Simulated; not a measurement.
# MoIr3: further runs on a relaxed guess, part 4 of 4

This session takes a relaxed cell of MoIr3 and sets out to compute bands, density of states and charges, tighten the relaxation, compute its phonons and see how the gap depends on the functional.

DFT PBE, scalar-relativistic, plane waves, PAW. The steps go on from the part before.

### Step 6. Level of theory: r2SCAN

File input.yaml:

```yaml
crystal:
  lattice:
    - [5.5367110848, 0.0, 0.0]
    - [-2.7683555424, 4.7949324529, 0.0]
    - [0.0, 0.0, 4.4130333249]
  atoms:
    - { symbol: Mo, position: [0.3333333333, 0.6666666667, 0.25] }
    - { symbol: Mo, position: [0.6666666667, 0.3333333333, 0.75] }
    - { symbol: Ir, position: [0.8335945306, 0.6671890612, 0.25] }
    - { symbol: Ir, position: [0.1664054694, 0.8335945306, 0.75] }
    - { symbol: Ir, position: [0.3328109388, 0.1664054694, 0.25] }
    - { symbol: Ir, position: [0.1664054694, 0.3328109388, 0.75] }
    - { symbol: Ir, position: [0.8335945306, 0.1664054694, 0.25] }
    - { symbol: Ir, position: [0.6671890612, 0.8335945306, 0.75] }
basis:
  ecutwfc: 500
kpoints:
  mp_grid: { grid: [12, 12, 8] }
  band_path:
    path:
      - [[0.0, 0.0, 0.0], [0.5, 0.0, 0.0], [0.33333333, 0.33333333, 0.0], [0.0, 0.0, 0.0], [0.0, 0.0, 0.5], [0.5, 0.0, 0.5], [0.33333333, 0.33333333, 0.5], [0.0, 0.0, 0.5]]
      - [[0.5, 0.0, 0.5], [0.5, 0.0, 0.0]]
      - [[0.33333333, 0.33333333, 0.5], [0.33333333, 0.33333333, 0.0]]
    npoints: 14
hamiltonian:
  xc: r2scan
scf:
  occupations: { method: gaussian, width: 0.1 }
  n_extra_bands: 20
output:
  forces: true
  stress: true
  eigenvalues: true
  populations: true
  dos: { projected: true, de: 0.02, nscf_kmesh: { grid: [15, 15, 10] } }
  bader: true
  write_density: true
  write_potential: true
  elf: true
  volumetric_format: npy
```

Launch:

```bash
dft run input.yaml --threads 1 --pin off --max-ram 2560MiB --backend cpu --events-out ev --progress --plain --runs-dir out
```

Output:

```text
Warning: RAYON_NUM_THREADS=1 ignored (pool sized by the plan → 1); use --threads N
scf.n_extra_bands = 20 over 65 filled bands (N_el = 130.0): the run solves 85 bands
Engine: dft, x86_64-unknown-linux-gnu
Pseudopotentials: kind: paw
Pseudopotential: Mo, paw, valence charge 14, recommended cutoff 500 eV (meta_gga), Mo.paw
Pseudopotential: Ir, paw, valence charge 17, recommended cutoff 500 eV (meta_gga), Ir.paw
Functional definition: r2SCAN
  parameter k0 = 0.174
  parameter k1 = 0.065
  parameter a1 = 4.9479
  exchange = r2scan_x(k0 = k0, k1 = k1, a1 = a1)
  correlation = r2scan_c
Crystal: 8 atoms, lattice volume = 117.158 Å³
Basis set: ecut = 500 eV, 2927 PW (Γ), exchange–correlation on 180×180×144 points (64 copies of the dense FFT grid, shifted against one another)
Bands: 85, of which v1, the nominal top of the filled ones, is band 65 counted from 1 (64 counted from 0)
Symmetry: 24 space group operations
Space group: P63/mmc (ITA 194), of the structure as read, at distance tolerance 4.9e-5 Å
k-points: 95 of 1152
Non-local potential: Mo, projectors of the file, l = 0: 3, l = 1: 2, l = 2: 2, l = 3: 1
Non-local potential: Ir, projectors of the file, l = 0: 3, l = 1: 2, l = 2: 2, l = 3: 1
PAW form: soft (Blöchl's): semilocal exchange-correlation on the pseudo side does not see the compensation charge
PAW frozen core: Mo, regenerated for the run's functional (the file was generated under x = pbe(κ = 0.804, μ = 0.2195149727645171), c = pbe(β = 0.06672455060314922))
PAW frozen core: Ir, regenerated for the run's functional (the file was generated under x = pbe(κ = 0.804, μ = 0.2195149727645171), c = pbe(β = 0.06672455060314922))
PAW one-centre angular grid: Mo, 590 points (default); XC on 160 Gauss nodes
PAW one-centre angular grid: Ir, 590 points (default); XC on 160 Gauss nodes
Initial density: superposition of atomic densities (neutral atoms: chi_scale 0, normalization atom), corrected by the library's trained network
Initial wavefunctions: pseudopotential atomic-orbital guess
Functional: x = r2scan, c = r2scan; τ floored in thin density (d = 2e-4 eV/Å³)
SCF iter   1: F=—  HF=-81630.359973 eV  |F-HF|=—  |Δ(HF+E_count)|=         —  Δρ=2.77e-2  dr2=1.82e0  dr2_τ=4.42e-1  ethr=1.77e-3  ⟨swp⟩=5.7  Hψ=28023  notcnv=0  defer=137
preconditioner: auto → Kerker (q_TF=auto, 2.776 Å⁻¹)  [metal: Δε(μ)=0.014 eV  Ē_g=8.550 eV  σ=0.100 eV  W_gap=0.08  n_scr=44 (ndim 8)  ℏωp=27.9 eV  f_vac=0.000  D(μ)=5.04/eV (n_scr^D=44)]
SCF iter   2: F=—  HF=-81630.374926 eV  |F-HF|=—  |Δ(HF+E_count)|=   1.50e-2  Δρ=1.48e-2  dr2=4.56e-1  dr2_τ=2.11e-1  ethr=1.40e-3  ⟨swp⟩=2.0  Hψ=10032  notcnv=0  defer=1116
SCF iter   3: F=—  HF=-81630.356961 eV  |F-HF|=—  |Δ(HF+E_count)|=   1.80e-2  Δρ=5.14e-3  dr2=8.59e-3  dr2_τ=1.11e-3  ethr=3.51e-4  ⟨swp⟩=2.0  Hψ=9026  notcnv=0  defer=1116
SCF iter   4: F=—  HF=-81630.370155 eV  |F-HF|=—  |Δ(HF+E_count)|=   1.32e-2  Δρ=7.88e-4  dr2=1.00e-3  dr2_τ=1.42e-4  ethr=6.61e-6  ⟨swp⟩=2.0  Hψ=10669  notcnv=0  defer=1116
SCF iter   5: F=—  HF=-81630.370309 eV  |F-HF|=—  |Δ(HF+E_count)|=   1.53e-4  Δρ=2.23e-4  dr2=4.83e-5  dr2_τ=5.15e-6  ethr=7.73e-7  ⟨swp⟩=2.0  Hψ=9480  notcnv=0  defer=1116
SCF iter   6: F=—  HF=-81630.370580 eV  |F-HF|=—  |Δ(HF+E_count)|=   2.72e-4  Δρ=4.63e-5  dr2=2.52e-6  dr2_τ=2.13e-7  ethr=3.72e-8  ⟨swp⟩=2.0  Hψ=11346  notcnv=0  defer=1116
SCF iter   7: F=—  HF=-81630.370584 eV  |F-HF|=—  |Δ(HF+E_count)|=   3.11e-6  Δρ=1.34e-5  dr2=3.00e-7  dr2_τ=5.00e-8  ethr=1.94e-9  ⟨swp⟩=2.0  Hψ=10687  notcnv=0  defer=1116
SCF iter   8: F=-81630.370584 eV  HF=-81630.370584 eV  |F-HF|=3.03e-8  |Δ(HF+E_count)|=   1.98e-7  Δρ=5.29e-6  dr2=6.38e-8  dr2_τ=4.49e-9  ethr=7.69e-11  ⟨swp⟩=13.3  Hψ=51281  notcnv=0
SCF 1 converged in 8 iterations: F = -81630.370584 eV  dr2 = 6.38e-8
NSCF: frozen V_eff on 129 k-points
NSCF: frozen V_eff on 162 k-points
SCF converged after 8 iterations
Free energy (F): -81630.370584 eV
Harris-Foulkes:  -81630.370584 eV  (|F-HF|=3.03e-8)
Internal energy: -81630.345851 eV  (E = F + TS)
E sigma→0 (E₀):  -81630.358217 eV
Entropy (-TS):   -0.024733 eV (-3.092 meV/atom)
Fermi energy:    24.225608 eV
--- Per-component energies (eV) ---
  E_band       = -806.164576
  E_kinetic    = 4613.010361
  E_local      = -8212.163294  (includes V_loc(G=0)·N_el)
  E_nonlocal   = 724.217076
  E_hartree    = 3074.340136
  E_xc         = -1889.466702
  E_vxc        = -2513.756817  (∫ρ·V_xc dr)
  E_paw        = -61930.608968  (= ΣΔE_a)
  E_vpaw       = -1724.532119  (= ΣTr[D̂ρ^β])
  E_aug_tail   = -0.000090  (compensation charges beyond the density's cutoff)
  E_vtau       = 158.374971  (kinetic-family band-sum trace: ∫τ·v_τ [+ j·A + Jᵃ·Aᵃ] dr)
  E_ewald      = -18007.330603
  E_core_change = -2.343769  (= ΣΔE_core)
  E_smearing   = -0.024733  (= −TS)
  E_closure    = -0.000000  (closes the sum)
  Σ components = -81630.370584   (vs F -81630.370584, Δ=0.00e0)
--- Forces (eV/Å), atoms counted from 1 ---
  atom   1  Mo     0.00000000    -0.00000000     0.00000000
  atom   2  Mo    -0.00000000     0.00000000     0.00000000
  atom   3  Ir    -0.00000000     0.03763202     0.00000000
  atom   4  Ir    -0.03259029     0.01881601    -0.00000000
  atom   5  Ir    -0.03259029    -0.01881601    -0.00000000
  atom   6  Ir    -0.00000000    -0.03763202     0.00000000
  atom   7  Ir     0.03259029    -0.01881601     0.00000000
  atom   8  Ir     0.03259029     0.01881601     0.00000000
  max |Σ_I F_I| component: 6.94e-17 eV/Å
--- Stress (GPa, compression-positive) ---
       -6.265525       0.000000       0.000000
        0.000000      -6.265525      -0.000000
        0.000000      -0.000000      -6.496130
  P = ⅓ Tr σ = -6.3424 GPa (-63.424 kbar)
--- Band table (eV; the first three rows and the last of 95) ---
  k-point 0: bands = ["-70.6688", "-70.6278", "-70.6278", "-70.6204", "-70.6039", "-70.6039", "-39.5427", "-39.5398", "-27.2157", "-27.2116", "-27.0895", "-27.0241", "-27.0241", "-27.0149", "-27.0149", "-26.9865", "-26.9865", "-26.8541", "-26.7513", "-26.7513", "-26.6736", "-26.6736", "-26.6680", "-26.6580", "-26.6580", "-26.6562", "-12.8695", "-12.8681", "-12.8681", "-12.8541", "-12.8526", "-12.8526", "13.5494", "16.3857", "16.9330", "16.9330", "16.9565", "17.0095", "17.0095", "17.5027", "17.6632", "17.7302", "17.7302", "19.9690", "20.2820", "20.2820", "20.6724", "20.7311", "20.7311", "21.0162", "21.0838", "21.0838", "21.5162", "21.5162", "21.5683", "21.5683", "21.6089", "21.6089", "21.8021", "22.1545", "22.1545", "22.4798", "24.1321", "24.8331", "25.2822", "25.2936", "25.4108", "25.4108", "25.9123", "25.9123", "26.2462", "26.2462", "26.5304", "26.5304", "27.8761", "27.8761", "28.5069", "29.1790", "29.1790", "29.9822", "32.1572", "32.9575", "32.9575", "35.0774", "35.0774"]
  k-point 1: bands = ["-70.6669", "-70.6268", "-70.6268", "-70.6222", "-70.6048", "-70.6048", "-39.5426", "-39.5400", "-27.2153", "-27.2049", "-27.0829", "-27.0829", "-27.0804", "-27.0053", "-27.0053", "-26.9436", "-26.9436", "-26.8467", "-26.7464", "-26.7464", "-26.6843", "-26.6740", "-26.6740", "-26.6639", "-26.6558", "-26.6558", "-12.8699", "-12.8669", "-12.8669", "-12.8561", "-12.8525", "-12.8525", "13.7323", "16.3800", "16.6893", "16.6893", "17.0048", "17.0048", "17.0287", "17.0977", "18.2179", "18.2179", "18.2262", "19.7255", "19.7255", "19.9379", "20.1062", "20.6742", "20.6742", "20.7975", "20.7975", "20.8782", "21.3849", "21.3849", "21.5285", "21.5285", "22.3827", "22.3827", "22.4152", "22.6882", "22.6890", "22.6890", "23.5592", "24.7387", "25.0684", "25.2687", "25.4067", "25.4067", "25.8644", "25.8644", "26.2155", "26.2155", "26.2441", "26.2441", "27.6100", "27.6100", "28.1887", "29.0667", "29.0667", "29.7556", "32.8259", "32.8613", "32.8613", "33.9777", "33.9777"]
  k-point 2: bands = ["-70.6617", "-70.6275", "-70.6243", "-70.6243", "-70.6074", "-70.6074", "-39.5425", "-39.5405", "-27.2135", "-27.1957", "-27.1249", "-27.1249", "-27.0491", "-27.0491", "-27.0446", "-26.8663", "-26.8663", "-26.8255", "-26.7389", "-26.7389", "-26.7314", "-26.6855", "-26.6747", "-26.6747", "-26.6537", "-26.6537", "-12.8706", "-12.8638", "-12.8638", "-12.8610", "-12.8525", "-12.8525", "14.2509", "16.3116", "16.4101", "16.4101", "16.9159", "17.1611", "17.1611", "17.2045", "18.7535", "18.7683", "18.7683", "18.8115", "18.8115", "19.0099", "20.5113", "20.6123", "20.6123", "20.6412", "21.0203", "21.0203", "21.2761", "21.2761", "21.5706", "21.5706", "21.9391", "22.8423", "22.8423", "22.8617", "23.9379", "24.0168", "24.0168", "24.0308", "24.9879", "25.2299", "25.2890", "25.2890", "25.3408", "25.3408", "26.0360", "26.0360", "26.0556", "26.0556", "26.9567", "26.9567", "27.3559", "28.6968", "28.6968", "29.1159", "32.6298", "32.6298", "33.0490", "33.0490", "33.8853"]
  k-point 94: bands = ["-70.6305", "-70.6305", "-70.6299", "-70.6299", "-70.6158", "-70.6158", "-39.5428", "-39.5428", "-27.0945", "-27.0945", "-27.0853", "-27.0853", "-27.0555", "-27.0555", "-26.8988", "-26.8988", "-26.8683", "-26.8683", "-26.7821", "-26.7821", "-26.7785", "-26.7785", "-26.6988", "-26.6988", "-26.6947", "-26.6947", "-12.8843", "-12.8843", "-12.8721", "-12.8721", "-12.8578", "-12.8578", "17.2318", "17.2318", "17.3178", "17.3178", "17.9238", "17.9238", "18.3215", "18.3215", "19.0200", "19.0200", "19.0675", "19.0675", "19.3799", "19.3799", "19.4978", "19.4978", "20.0261", "20.0261", "20.1104", "20.1104", "20.3876", "20.3876", "20.5035", "20.5035", "21.7897", "21.7897", "22.1055", "22.1055", "22.2761", "22.2761", "22.5284", "22.5284", "24.4197", "24.4197", "24.8797", "24.8797", "25.2401", "25.2401", "25.4023", "25.4023", "25.7133", "25.7133", "26.0611", "26.0611", "26.3507", "26.3507", "32.0562", "32.0562", "33.1802", "33.1802", "34.8140", "34.8140", "38.0163"]
--- Löwdin populations: 8 sites ---
  site symbol       q [e]
     0     Mo     14.0556
     1     Mo     14.0556
     2     Ir     16.7497
     3     Ir     16.7497
     4     Ir     16.7497
     5     Ir     16.7497
     6     Ir     16.7497
     7     Ir     16.7497
  spilling = 0.010697 (of n_electrons = 130.000000)
--- Bader charges: 8 sites ---
  site symbol  charge [e]  shift [e]
     0     Mo      1.2078     0.0009
     1     Mo      1.2078     0.0009
     2     Ir     -0.4026     0.0003
     3     Ir     -0.4026     0.0003
     4     Ir     -0.4026     0.0003
     5     Ir     -0.4026     0.0003
     6     Ir     -0.4026     0.0003
     7     Ir     -0.4026     0.0003
  estimated error of the sums over rays = 4.8e-4 e
```

It took 6.2 min on 1 thread of Intel Xeon Platinum 8259CL at 2.50GHz (Skylake/Cascade Lake), shared host; peak memory 1.7 GiB.

Site by site:

| atom | Löwdin electrons | Bader charge (e) | Bader volume (Å³) |
| --- | --- | --- | --- |
| Mo1 | 14.06 | +1.21 | 11.8 |
| Mo2 | 14.06 | +1.21 | 11.8 |
| Ir3 | 16.75 | -0.40 | 15.6 |
| Ir4 | 16.75 | -0.40 | 15.6 |
| Ir5 | 16.75 | -0.40 | 15.6 |
| Ir6 | 16.75 | -0.40 | 15.6 |
| Ir7 | 16.75 | -0.40 | 15.6 |
| Ir8 | 16.75 | -0.40 | 15.6 |

The Löwdin counts miss 1.39 of the 130 electrons, which the atomic orbitals do not span, so they are no charges.

bands.tsv at the labelled points (eV, zero at the Fermi level; the bands nearest the Fermi level):

| point | band 61 | band 62 | band 63 | band 64 | band 65 | band 66 | band 67 | band 68 |
| --- | --- | --- | --- | --- | --- | --- | --- | --- |
| Γ | -2.07 | -1.75 | -0.09 | 0.61 | 1.06 | 1.07 | 1.19 | 1.19 |
| M | -1.83 | -1.77 | -1.53 | -1.12 | -0.53 | -0.51 | 0.00 | 0.27 |
| K | -1.72 | -1.72 | -1.57 | -0.90 | -0.90 | 0.40 | 0.40 | 0.41 |
| Γ | -2.07 | -1.75 | -0.09 | 0.61 | 1.06 | 1.07 | 1.19 | 1.19 |
| A | -0.68 | -0.68 | 0.03 | 0.03 | 0.46 | 0.46 | 0.46 | 0.46 |
| L | -1.81 | -1.81 | -1.75 | -1.75 | -0.14 | -0.14 | 0.62 | 0.62 |
| H | -1.95 | -1.95 | -1.70 | -1.70 | 0.19 | 0.19 | 0.65 | 0.65 |
| A | -0.68 | -0.68 | 0.03 | 0.03 | 0.46 | 0.46 | 0.46 | 0.46 |
| L | -1.81 | -1.81 | -1.75 | -1.75 | -0.14 | -0.14 | 0.62 | 0.62 |
| M | -1.83 | -1.77 | -1.53 | -1.12 | -0.53 | -0.51 | 0.00 | 0.27 |
| H | -1.95 | -1.95 | -1.70 | -1.70 | 0.19 | 0.19 | 0.65 | 0.65 |
| K | -1.72 | -1.72 | -1.57 | -0.90 | -0.90 | 0.40 | 0.40 | 0.41 |

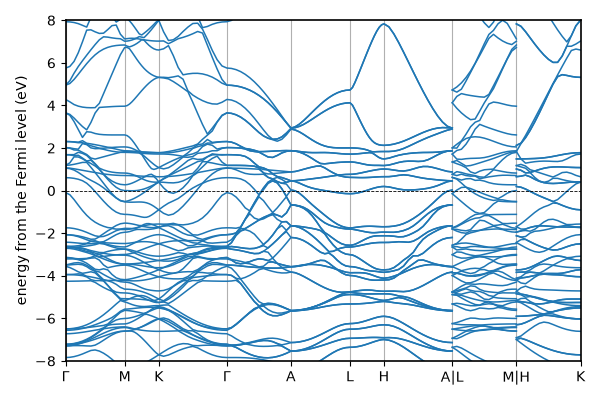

Bands along the path. Deeper bands lie below the window drawn.

Counts of states by energy window (eV from the Fermi level), total and by projection:

```csv
from,to,total,Mo 4d,Ir 6s,Ir 5d
-8,-7,5.07,0.75,1.53,2.46
-7,-6,8.55,1.25,0.77,6.14
-6,-5,8.96,1.09,0.36,7.11
-5,-4,8.42,1.06,0.30,6.75
-4,-3,11.36,1.82,0.41,8.73
-3,-2,9.93,1.77,0.33,7.35
-2,-1,8.18,1.72,0.27,5.65
-1,0,3.71,0.79,0.10,2.56
0,1,8.46,2.80,0.23,5.25
1,2,8.81,3.97,0.28,4.30
2,3,4.07,1.55,0.53,1.56
3,4,1.76,0.37,0.43,0.40
4,5,2.14,0.34,0.56,0.34
5,6,2.20,0.19,0.71,0.24
```

Below -8 eV lie 66 or so more states.

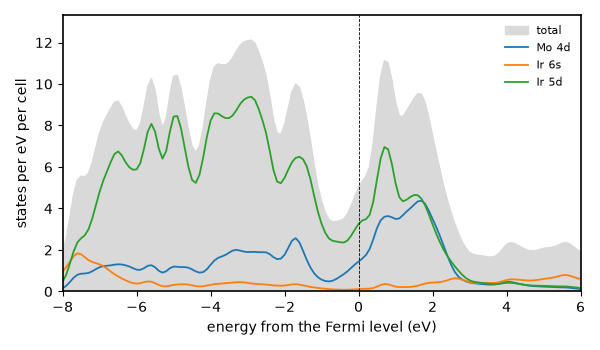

Total and projected density of states, smoothed over about 0.40 eV.

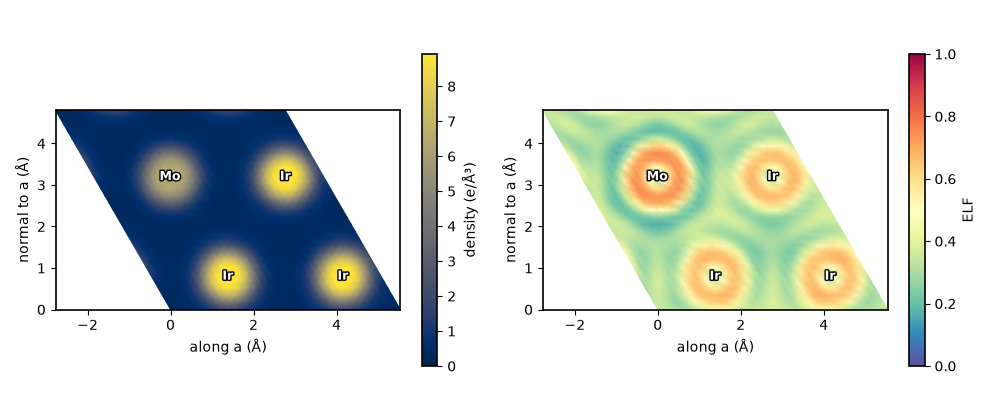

Density (left) and ELF (right) in a lattice plane of the grid's cell (edges 5.54 and 5.54 Å, at 0.250 of the third edge), which holds Mo and Ir. Only atoms in the plane are labelled. Both are smooth fields of the valence electrons: close to the nuclei they are not physical.

### Step 7. The levels side by side

| level | gap (eV) | pressure (GPa) | CPU time | against the first |
| --- | --- | --- | --- | --- |
| PBE | 0.00 | 0.0 | 4.3 min | × 1 |
| r2SCAN | 0.00 | -6.3 | 6.2 min | × 1.4 |

All at the geometry relaxed with the first.

### Step 8. Outcome

This closing draws on all 4 parts.

| quantity | value |
| --- | --- |
| gap | none (metal) |
| states at the Fermi level | 5.09 per eV per cell |
| Bader charges | Mo +1.12, Ir -0.37 e |
| gap (r2SCAN) | none (metal) |
| states at the Fermi level (r2SCAN) | 4.87 per eV per cell |
| Bader charges (r2SCAN) | Mo +1.21, Ir -0.40 e |

In words: Bands cross the Fermi level: a metal at this level of theory. Of the projected weight within 0.25 eV of the Fermi level, the largest part is Ir 5d (67 %) and Mo 4d (30 %). Bader charges reach 1.1 e, so charge transfer in this metal is strong. All levels find a metal. At this fixed cell r2SCAN gives -6.3 GPa, so it would relax to a smaller volume. Spin-orbit coupling is left out, which matters for the bands of Ir.
